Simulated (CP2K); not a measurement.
# AlCl (SMILES [Al][Cl]): r2SCAN/TZV2P-MOLOPT-SCAN-GTH (core potential)

What is the energy change on altering one bond length of AlCl at r2SCAN/TZV2P-MOLOPT-SCAN-GTH (core potential)? 

Program for the calculation: CP2K 2026.2.

3 further runs of the same task are left out: 1 that didn't finish, 2 set aside as unsound or not needed.

**What is known from experiment.**

For the free AlCl molecule, ultraviolet absorption in laser-ablated gas cooled by helium puts the A¹Π(v′=0) ← X¹Σ⁺(v=0) Q branch of Al³⁵Cl, a peak of overlapping lines, at 38237.4877 ± 0.0005 cm⁻¹ [1]. Laser-induced fluorescence in a cryogenic buffer-gas beam used the same Q transitions, at a nominal wavelength of 261.5 nm [2]. A Dunham fit to the absorption data, which cover only the 0–0 and 1–1 bands, gives a minimum-to-minimum energy Tₑ of 38253.22 ± 0.02 cm⁻¹ [1]. The Q-branch peak lies about 16 cm⁻¹ below this, chiefly because the zero-point energy is smaller in the A state.

For the A state, the fit gives harmonic frequencies ωₑ of 452.54 ± 0.05 cm⁻¹ (Al³⁵Cl) and 447.19 ± 0.05 cm⁻¹ (Al³⁷Cl) [1]; anharmonicity puts the fundamentals about 11 cm⁻¹ lower. The rotational constants Bₑ are 0.24535 ± 0.00002 and 0.23958 ± 0.00002 cm⁻¹, respectively [1]. The equilibrium bond length is reported as 2.1220 Å [1], but Bₑ implies a bond about 0.002 Å longer, so the third decimal is doubtful.

For the a³Π₁ state, two experimental Tₑ values quoted from earlier work are 24593.84 and 24855.46 cm⁻¹ [1]. Their difference is close to the zero-point energy of the triplet state, so the higher value may refer to its v=0 level, counted from the ground-state minimum, rather than to its own minimum. The same two experiments give a³Π₁–a³Π₀ splittings of 65.84 and 62.36 cm⁻¹, and a³Π₂–a³Π₁ splittings of 64.16 and 64.29 cm⁻¹ [1]; the spread is thus much larger for the lower interval.

Sources

[1] "Spectroscopy on the $A^1\Pi \leftarrow X^1\Sigma^+$ Transition of Buffer-Gas Cooled AlCl" (2021, arXiv:2105.01211)
[2] "Low Duty Cycle Pulsed UV Technique for Spectroscopy of Aluminum Monochloride" (2024, arXiv:2406.03483)

The runs below aren't set against these values.

### 1 The molecule

AlCl has 2 atoms, charge 0, and is taken as a singlet. SMILES: `[Al][Cl]`. Geometry: the measured bond length.

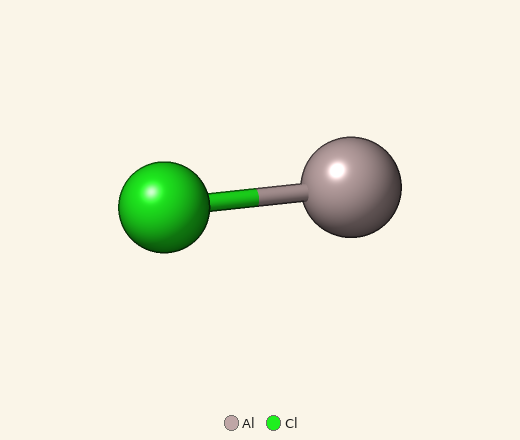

Viewed from a chosen angle; aluminium light grey, chlorine green.

### 2 A single-point energy at r2SCAN/TZV2P-MOLOPT-SCAN-GTH (core potential)

Contents of qs.inp:

```
&GLOBAL
  PROJECT qs
  RUN_TYPE ENERGY
  PRINT_LEVEL MEDIUM
&END GLOBAL
&FORCE_EVAL
  METHOD QUICKSTEP
  &DFT
    BASIS_SET_FILE_NAME BASIS_MOLOPT_UZH
    POTENTIAL_FILE_NAME POTENTIAL_UZH
    &QS
      METHOD GPW
      EPS_DEFAULT 1.0E-10
    &END QS
    &MGRID
      CUTOFF 550
      REL_CUTOFF 50
      NGRIDS 4
    &END MGRID
    &POISSON
      PERIODIC NONE
      POISSON_SOLVER MULTIPOLE
    &END POISSON
    # SCF settings
    &SCF
      SCF_GUESS ATOMIC
      EPS_SCF 1.0E-06
      MAX_SCF 80
      ADDED_MOS 10
      &DIAGONALIZATION
        ALGORITHM STANDARD
      &END DIAGONALIZATION
      &MIXING
        METHOD DIRECT_P_MIXING
        ALPHA 0.4
      &END MIXING
    &END SCF
    &XC
      &XC_FUNCTIONAL
        &MGGA_X_R2SCAN
        &END MGGA_X_R2SCAN
        &MGGA_C_R2SCAN
        &END MGGA_C_R2SCAN
      &END XC_FUNCTIONAL
    &END XC
    # extra output
    &PRINT
      &MOMENTS
        PERIODIC F
        REFERENCE COM
        MAX_MOMENT 1
      &END MOMENTS
      &MO ON
        ENERGIES T
        OCCUPATION_NUMBERS T
        NDIGITS 6
        &EACH
          QS_SCF 0
        &END EACH
        ADD_LAST NUMERIC
      &END MO
      &HIRSHFELD OFF
      &END HIRSHFELD
    &END PRINT
  &END DFT
  # structure
  &SUBSYS
    &CELL
      ABC 7 7 9.1
      PERIODIC NONE
    &END CELL
    &COORD
      Al     0.000000     0.000000     0.000000
      Cl     0.000000     0.000000     2.130113
    &END COORD
    &TOPOLOGY
      &CENTER_COORDINATES
      &END CENTER_COORDINATES
    &END TOPOLOGY
    &KIND Al
      BASIS_SET TZV2P-MOLOPT-SCAN-GTH-q3
      POTENTIAL GTH-SCAN-q3
    &END KIND
    &KIND Cl
      BASIS_SET TZV2P-MOLOPT-SCAN-GTH-q7
      POTENTIAL GTH-SCAN-q7
    &END KIND
  &END SUBSYS
&END FORCE_EVAL
```

The run is started by

```console
$ OMP_NUM_THREADS=1 cp2k.psmp -i qs.inp -o qs.out
```

The program printed:

```text
CP2K| version string:                                       CP2K version 2026.2
[...]
 GLOBAL| Method name                                                        CP2K
[...]
 GLOBAL| Run type                                                         ENERGY
[...]
 DFT| Spin restricted Kohn-Sham (RKS) calculation                            RKS
 DFT| Multiplicity                                                             1
[...]
 DFT| Charge                                                                   0
[...]
 FUNCTIONAL| MGGA_X_R2SCAN:
[...]
 FUNCTIONAL| MGGA_C_R2SCAN:
[...]
 QS| Method:                                                                 GPW
[...]
 QS| Density cutoff [a.u.]:                                                275.0
[...]
 QS| Relative density cutoff [a.u.]:                                        25.0
[...]
                             - Atoms:                                          2
[...]
                             - Spherical basis functions:                     58
[...]
 Number of electrons:                                                         10
[...]
     1 P_Mix/Diag. 0.40E+00    1.2     0.39106159       -16.9844173916 -1.70E+01
[...]
    12 DIIS/Diag.  0.78E-06    1.4     0.00000082       -17.0723294372 -3.15E-11
  *** SCF run converged in    12 steps ***
[...]
  Overlap energy of the core charge distribution:               0.00000000015020
  Self energy of the core charge distribution:                -39.82107648145377
  Core Hamiltonian energy:                                      8.85779753847796
  Hartree energy:                                              17.50761540490311
  Exchange-correlation energy:                                 -3.61666589928592
  Total energy:                                               -17.07232943720842
[...]
                     Mulliken Population Analysis
 #  Atom  Element  Kind  Atomic population                           Net charge
       1     Al       1          2.668751                              0.331249
       2     Cl       2          7.331249                             -0.331249
 # Total charge                             10.000000                 -0.000000
[...]
  Dipole moment [Debye]
    X= -0.1207608E-11 Y= -0.1211976E-11 Z= -0.1332577E+01  Total=      1.3325773
 ENERGY| Total FORCE_EVAL ( QS ) energy [hartree]            -17.072329437208420
[...]
```

Wall time 17 s (1 thread of Arm Neoverse V1, shared host); peak memory 0.64 GiB.

### 3 The distorted shape at the same level

Contents of molecule.inp:

```
&GLOBAL
   PROJECT molecule
   RUN_TYPE ENERGY
   PRINT_LEVEL MEDIUM
&END

&FORCE_EVAL
   METHOD QUICKSTEP
   &DFT
      BASIS_SET_FILE_NAME BASIS_MOLOPT_UZH
      POTENTIAL_FILE_NAME POTENTIAL_UZH
      &QS
         METHOD GPW
         EPS_DEFAULT 1.0E-10
      &END
      &MGRID
         CUTOFF 550
         REL_CUTOFF 50
         NGRIDS 4
      &END
      &POISSON
         PERIODIC NONE
         POISSON_SOLVER MULTIPOLE
      &END
      &SCF
         SCF_GUESS ATOMIC
         EPS_SCF 1.0E-06
         MAX_SCF 30
         &OT
            MINIMIZER DIIS
            PRECONDITIONER FULL_ALL
         &END
         &OUTER_SCF
            EPS_SCF 1.0E-06
            MAX_SCF 5
         &END
      &END
      &XC
         &XC_FUNCTIONAL
            &MGGA_X_R2SCAN
            &END
            &MGGA_C_R2SCAN
            &END
         &END
      &END
      # extra output
      &PRINT
         &MOMENTS
            PERIODIC F
            REFERENCE COM
            MAX_MOMENT 1
         &END
         &MO_CUBES
            NLUMO 3
            NHOMO -1
            WRITE_CUBE F
         &END
         &HIRSHFELD OFF
         &END
      &END
   &END
   &SUBSYS
      &CELL
         ABC 7 7 10.2
         PERIODIC NONE
      &END
      &COORD
         Al     3.500000     3.500000     3.502400
         Cl     3.500000     3.500000     6.697600
      &END
      &KIND Al
         BASIS_SET TZV2P-MOLOPT-SCAN-GTH-q3
         POTENTIAL GTH-SCAN-q3
      &END
      &KIND Cl
         BASIS_SET TZV2P-MOLOPT-SCAN-GTH-q7
         POTENTIAL GTH-SCAN-q7
      &END
   &END
&END
```

The run is started by

```console
$ OMP_NUM_THREADS=1 cp2k.psmp -i molecule.inp -o molecule.out
```

The program printed:

```text
CP2K| version string:                                       CP2K version 2026.2
[...]
 GLOBAL| Method name                                                        CP2K
[...]
 GLOBAL| Run type                                                         ENERGY
[...]
 DFT| Spin restricted Kohn-Sham (RKS) calculation                            RKS
 DFT| Multiplicity                                                             1
[...]
 DFT| Charge                                                                   0
[...]
 FUNCTIONAL| MGGA_X_R2SCAN:
[...]
 FUNCTIONAL| MGGA_C_R2SCAN:
[...]
 QS| Method:                                                                 GPW
[...]
 QS| Density cutoff [a.u.]:                                                275.0
[...]
 QS| Relative density cutoff [a.u.]:                                        25.0
[...]
                             - Atoms:                                          2
[...]
                             - Spherical basis functions:                     58
[...]
 Number of electrons:                                                         10
[...]
     1 OT DIIS     0.15E+00    1.3     0.31529307       -16.3123366678 -1.63E+01
[...]
    11 OT DIIS     0.15E+00    1.4     0.00000091       -16.9938275046 -4.89E-10
  *** SCF run converged in    11 steps ***
[...]
  Overlap energy of the core charge distribution:               0.00000000000000
  Self energy of the core charge distribution:                -39.82107648145377
  Core Hamiltonian energy:                                      8.65027812694959
  Hartree energy:                                              17.70339131753238
  Exchange-correlation energy:                                 -3.52642046761656
  Total energy:                                               -16.99382750458836
[...]
                     Mulliken Population Analysis
 #  Atom  Element  Kind  Atomic population                           Net charge
       1     Al       1          2.421436                              0.578564
       2     Cl       2          7.578564                             -0.578564
 # Total charge                             10.000000                 -0.000000
[...]
  Dipole moment [Debye]
    X= -0.2017175E-05 Y=  0.2085077E-05 Z= -0.7889842E+01  Total=      7.8898418
[...]
 HOMO - LUMO gap [eV] :    2.002386
 ENERGY| Total FORCE_EVAL ( QS ) energy [hartree]            -16.993827504588360
[...]
```

It took 61 s on 1 thread of Arm Neoverse V1, shared host; peak memory 0.68 GiB.

### 4 Summary of results

Level: r2SCAN/TZV2P-MOLOPT-SCAN-GTH (core potential).

| quantity | value |
| --- | --- |
| first shape: total energy | -17.07233 Eh |
| first shape: dipole moment | 1.33 D |
| first shape: HOMO energy | -6.03 eV |
| first shape: LUMO energy | -2.05 eV |
| first shape: HOMO–LUMO gap | 3.98 eV |
| distorted shape: total energy | -16.99383 Eh |
| distorted shape: dipole moment | 7.89 D |
| distorted shape: HOMO energy | -5.55 eV |
| distorted shape: LUMO energy | -3.55 eV |
| distorted shape: HOMO–LUMO gap | 2.00 eV |
| energy change with the Al1–Cl2 bond stretched from 2.130 to 3.195 Å | 2.136 eV |

In words: With the Al1–Cl2 bond stretched from 2.130 to 3.195 Å the energy rises by 2.14 eV (206 kJ/mol). The first shape isn't relaxed at this level, so the change isn't measured from a minimum.
